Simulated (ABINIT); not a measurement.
# AgBr (Fm-3m): G0W0 in ABINIT against the exchange cutoff

Wanted: the cheapest exchange cutoff that holds the gap of AgBr (Fm-3m).

Program: ABINIT 10.8.3. Level of theory: PBE and many-body steps on it, plane waves. Results are calculated unless marked as measured.

The database entry behind the starting cell differs from later determinations by our own check (about 0.6 % short of the room-temperature cell), so it need not match the best structure at ambient conditions.

## Step 1: Starting point

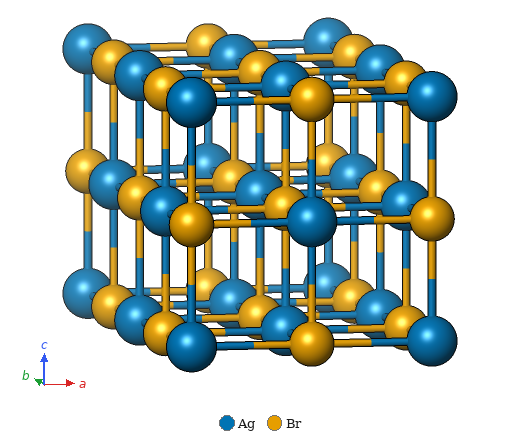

The starting structure, seen slightly off an axis (silver blue, bromine orange). 1×2×1 cells are drawn. This picture shows the conventional cell, with its axes. Some periodic images of atoms are drawn too.

Coordinates:

```cif
data_structure
_symmetry_space_group_name_H-M 'P 1'
_symmetry_Int_Tables_number 1
_cell_length_a 4.0590
_cell_length_b 4.0590
_cell_length_c 4.0590
_cell_angle_alpha 60.000
_cell_angle_beta 60.000
_cell_angle_gamma 60.000
_cell_volume 47.29
loop_
_atom_site_label
_atom_site_type_symbol
_atom_site_fract_x
_atom_site_fract_y
_atom_site_fract_z
_atom_site_occupancy
Ag1 Ag 0.00000 0.00000 0.00000 1
Br2 Br 0.50000 0.50000 0.50000 1
```

The cell and positions come from the Crystallography Open Database and are kept as given unless a step says otherwise.

## Step 2: Screening, 4×4×4 mesh, 89 bands, screening to 163.3 eV

This step: ABINIT 10.8.3; RPA screening on PBE, plane waves, norm-conserving pseudopotentials.

The RPA dielectric matrix is built and inverted for each q.

The input, run.abi:

```
acell 3*1.0 Angstrom
rprim 
  -0.000000000000 2.870150000000 2.870150000000
  2.870150000000 0.000000000000 2.870150000000
  2.870150000000 2.870150000000 0.000000000000
ntypat 2
znucl 47 35
natom 2
typat 1 2
xred 
  0.000000000000 0.000000000000 0.000000000000
  0.500000000000 0.500000000000 0.500000000000
pp_dirpath "pseudos"
pseudos "Ag.upf, Br.upf"
ecut 37
ngkpt 4 4 4
nshiftk 1
shiftk 0 0 0
kptopt 1
chksymbreak 0
istwfk *1
occopt 1
irdwfk 1
optdriver 3
nband 89
ecuteps 6
inclvkb 2
awtr 1
symchi 1
indata_prefix "in"
outdata_prefix "out"
tmpdata_prefix "tmp"
```

Run with:

```
$ OMP_NUM_THREADS=1 mpirun -n 8 abinit run.abi > log
```

The program printed:

```text
.Version 10.8.3 of ABINIT. v10.8.2 released Aug 2026.

 Symmetries : space group Fm -3 m (#225); Bravais cF (face-center cubic)
[... echo of the input left out ...]
== DATASET  1 ==================================================================
-   mpi_nproc: 8, omp_nthreads: 1 (-1 if OMP is not activated)

--- !DatasetInfo
iteration_state: {dtset: 1, }
dimensions: {natom: 2, nkpt: 8, mband: 89, nsppol: 1, nspinor: 1, nspden: 1, mpw: 3479, }
cutoff_energies: {ecut:  37.0, pawecutdg:  -1.0, }
electrons: {nelect:   2.60000000E+01, charge:   0.00000000E+00, occopt:   1.00000000E+00, tsmear:   1.00000000E-02, }

 SCREENING: Calculation of the susceptibility and dielectric matrices

 Based on a program developped by R.W. Godby, V. Olevano, G. Onida, and L. Reining.
 Incorporated in ABINIT by V. Olevano, G.-M. Rignanese, and M. Torrent.
.Using double precision arithmetic ; gwpc =  8

[... cell and pseudopotentials left out ...]
--------------------------------------------------------------------------------

 ==== K-mesh for the wavefunctions ====
 Number of points in the irreducible wedge :     8
[... list of points left out ...]
 Together with 48 symmetry operations and time-reversal symmetry
 yields    64 points in the full Brillouin Zone.

 ==== Q-mesh for the screening function ====
 Number of points in the irreducible wedge :     8
[... list of points left out ...]
 Together with 48 symmetry operations and time-reversal symmetry
 yields    64 points in the full Brillouin Zone.

 setmesh: FFT mesh size selected  =    30x   30x   30
          total number of points  =        27000

 vcoul_init : cutoff-mode = AUXILIARY_FUNCTION
 q-points for optical limit:   1
     1)      0.000010    0.000020    0.000030

- screening: taking advantage of time-reversal symmetry
- Maximum band index for partially occupied states nbvw = 13
- Remaining bands to be divided among processors   nbcw = 76
- Number of bands treated by each node ~9

 Number of electrons calculated from density =   26.0000; Expected =   26.0000
 average of density, n =  0.081477
 r_s =    1.4310
 omega_plasma =   27.5342 [eV]

 calculating chi0 at frequencies [eV] :
  1    0.000000E+00    0.000000E+00
  2    0.000000E+00    2.753418E+01

--------------------------------------------------------------------------------
  q-point number  1        q = ( 0.000000, 0.000000, 0.000000) [r.l.u.]
--------------------------------------------------------------------------------
[... chi0 elements left out ...]
 For q-point:  0.000010 0.000020 0.000030
  dielectric constant =   6.8178
  dielectric constant without local fields =   7.3628

  Average fulfillment of the sum rule on Im[epsilon] for q-point    1 :     61.86  [%]
[... wings left out ...]
  q-point number  2        q = ( 0.250000, 0.000000, 0.000000) [r.l.u.]
--------------------------------------------------------------------------------
[... chi0 elements left out ...]
  Average fulfillment of the sum rule on Im[epsilon] for q-point    2 :     76.42  [%]

 [... 6 further q-points ...]
```

It took 18 s on 8 MPI ranks of AMD EPYC 7R43, shared host; peak memory 1.4 GiB; 2.4 min of CPU time.

Numbers from this step:

```
ε∞ with local fields, on this mesh, along the program's q direction : 6.818
the same without local fields                                       : 7.363
plasma frequency                                                    : 27.53 eV
plane waves in the screening matrix                                 : 229
```

Local fields lower ε∞ by 7 %. On a Γ-centred mesh this coarse the value itself is usually too large, while a short band sum pulls it down.

## Step 3: 7.4 Ha

This step: G0W0 on PBE, plane waves, norm-conserving pseudopotentials.

Changes to run.abi since step 2:

```diff
@@ -23,8 +23,17 @@
 irdwfk 1
-optdriver 3
+optdriver 4
 nband 89
+gwcalctyp 0
+ecutsigx 7.4
+symsigma 1
+nkptgw 2
+kptgw 
+  0.5000000000 0.0000000000 0.0000000000
+  0.0000000000 0.0000000000 0.0000000000
+bdgw 
+  12 15
+  11 17
 ecuteps 6
-inclvkb 2
-awtr 1
-symchi 1
+irdscr 1
+ppmodel 1
 indata_prefix "in"
```

The program printed:

```text
.Version 10.8.3 of ABINIT. v10.8.2 released Aug 2026.

 Symmetries : space group Fm -3 m (#225); Bravais cF (face-center cubic)
[... echo of the input left out ...]
== DATASET  1 ==================================================================
-   mpi_nproc: 8, omp_nthreads: 1 (-1 if OMP is not activated)

--- !DatasetInfo
iteration_state: {dtset: 1, }
dimensions: {natom: 2, nkpt: 8, mband: 89, nsppol: 1, nspinor: 1, nspden: 1, mpw: 3479, }
cutoff_energies: {ecut:  37.0, pawecutdg:  -1.0, }
electrons: {nelect:   2.60000000E+01, charge:   0.00000000E+00, occopt:   1.00000000E+00, tsmear:   1.00000000E-02, }

 SIGMA: Calculation of the GW corrections

 Based on a program developped by R.W. Godby, V. Olevano, G. Onida, and L. Reining.
 Incorporated in ABINIT by V. Olevano, G.-M. Rignanese, and M. Torrent.
.Using double precision arithmetic ; gwpc =  8

[... cell and pseudopotentials left out ...]
--------------------------------------------------------------------------------

 ==== K-mesh for the wavefunctions ====
 Number of points in the irreducible wedge :     8
[... list of points left out ...]
 Together with 48 symmetry operations and time-reversal symmetry
 yields    64 points in the full Brillouin Zone.

 ==== Q-mesh for screening function ====
 Number of points in the irreducible wedge :     8
[... list of points left out ...]
 Together with 48 symmetry operations and time-reversal symmetry
 yields    64 points in the full Brillouin Zone.

 vcoul_init : cutoff-mode = AUXILIARY_FUNCTION
 q-points for optical limit:   1
     1)      0.000010    0.000020    0.000030
 setmesh: FFT mesh size selected  =    32x   32x   32
          total number of points  =        32768

 Number of electrons calculated from density =   26.0000; Expected =   26.0000
 average of density, n =  0.081477
 r_s =    1.4310
 omega_plasma =   27.5342 [eV]

 === KS Band Gaps ===
  >>>> For spin  1
   Minimum direct gap =   2.6040 [eV], located at k-point      :   0.0000  0.0000  0.0000
   Fundamental gap    =   0.6721 [eV], Top of valence bands at :   0.5000  0.0000  0.0000
                                       Bottom of conduction at :   0.0000  0.0000  0.0000
 SIGMA fundamental parameters:
 PLASMON POLE MODEL  1
 number of plane-waves for SigmaX                  331
 number of plane-waves for SigmaC and W            229
 number of plane-waves for wavefunctions          3479
 number of bands                                    89
 number of independent spin polarizations            1
 number of spinorial components                      1
 number of k-points in IBZ                           8
 number of q-points in IBZ                           8
 number of symmetry operations                      48
 number of k-points in BZ                           64
 number of q-points in BZ                           64
 number of frequencies for dSigma/dE                 9
 frequency step for dSigma/dE [eV]                0.25
 number of omega for Sigma on real axis              0
 max omega for Sigma on real axis  [eV]           0.00
 zcut for avoiding poles [eV]                     0.10

 EPSILON^-1 parameters (SCR file):
 dimension of the eps^-1 matrix on file            229
 dimension of the eps^-1 matrix used               229
 number of plane-waves for wavefunctions          3479
 number of bands                                    89
 number of q-points in IBZ                           8
 number of frequencies                               2
 number of real frequencies                          1
 number of imag frequencies                          1

 matrix elements of self-energy operator (all in [eV])

 Perturbative Calculation

--- !SelfEnergy_ee
iteration_state: {dtset: 1, }
kpoint     : [   0.500,    0.000,    0.000, ]
spin       : 1
KS_gap     :    3.739
QP_gap     :    3.395
Delta_QP_KS:   -0.344
data: !SigmaeeData |
     Band     E0 <VxcDFT>   SigX SigC(E0)      Z dSigC/dE  Sig(E)    E-E0       E
       12   4.902 -19.825 -22.585   3.554   0.799  -0.252 -19.191   0.635   5.537
       13   4.902 -19.825 -22.585   3.554   0.799  -0.252 -19.191   0.635   5.537
       14   8.640  -8.808  -4.620  -3.839   0.833  -0.201  -8.517   0.291   8.931
       15  11.496 -13.328  -6.903  -4.928   0.799  -0.251 -12.131   1.197  12.693

--- !SelfEnergy_ee
iteration_state: {dtset: 1, }
kpoint     : [   0.000,    0.000,    0.000, ]
spin       : 1
KS_gap     :    2.604
QP_gap     :    3.915
Delta_QP_KS:    1.311
data: !SigmaeeData |
     Band     E0 <VxcDFT>   SigX SigC(E0)      Z dSigC/dE  Sig(E)    E-E0       E
       11   2.970 -13.222 -16.670   2.528   0.798  -0.253 -13.957  -0.735   2.234
       12   2.970 -13.222 -16.670   2.528   0.798  -0.253 -13.957  -0.735   2.234
       13   2.970 -13.222 -16.670   2.528   0.798  -0.253 -13.957  -0.735   2.234
       14   5.574 -10.605  -6.229  -3.679   0.827  -0.210 -10.029   0.576   6.149
       15  14.829 -11.431  -6.018  -4.234   0.817  -0.224 -10.468   0.963  15.791
       16  14.829 -11.431  -6.018  -4.234   0.817  -0.224 -10.468   0.963  15.791
       17  14.829 -11.431  -6.018  -4.234   0.817  -0.224 -10.468   0.963  15.791

== END DATASET(S) ==============================================================
================================================================================

 -outvars: echo values of variables after computation  --------
           etotal      0.0000000000E+00
            nband          89
             nkpt           8
          spgroup         225
 [... the other variables as echoed above ...]

 Calculation completed.
```

Elapsed: 6.5 s, on 8 MPI ranks; peak memory 1.3 GiB; 50 s of CPU time.

Numbers from this step:

```
G0W0 gap on the points computed              : 0.6120 eV
starting gap on the mesh                     : 0.6721 eV
k of the valence top                         : 0.5, 0, 0
k of the conduction bottom                   : 0, 0, 0
Z at the valence top                         : 0.799
Z at the conduction bottom                   : 0.827
least direct G0W0 gap on the computed points : 3.394 eV
```

(Part 1 of 2 ends here.)

[Paths, hosts, dates, memory and timing lines, banners, echoed tables and standing remarks are left out of the program output.]

[Logs are printed without paths, hosts, clocks, repeated set-up lines and the standing remarks that a program may print on its own settings, such as how far it seeks lower states.]

[Runs of the session that timed out or met a known fault of the program may be left out.]

[Hosts, paths, dates, database ids (printed as entryN), source tags and the programs' standing remarks are cut or masked in the printed files.]

[G0W0 gaps are taken among the corrected bands and points alone; a level outside them can change the order at an edge.]

[Where the unnamed code stands beside ABINIT at settings called matched, ABINIT's density can come from a denser mesh and the files from another edition; pairs whose starting gaps differed by over 0.03 eV were left out, so agreement reads better than it is.]
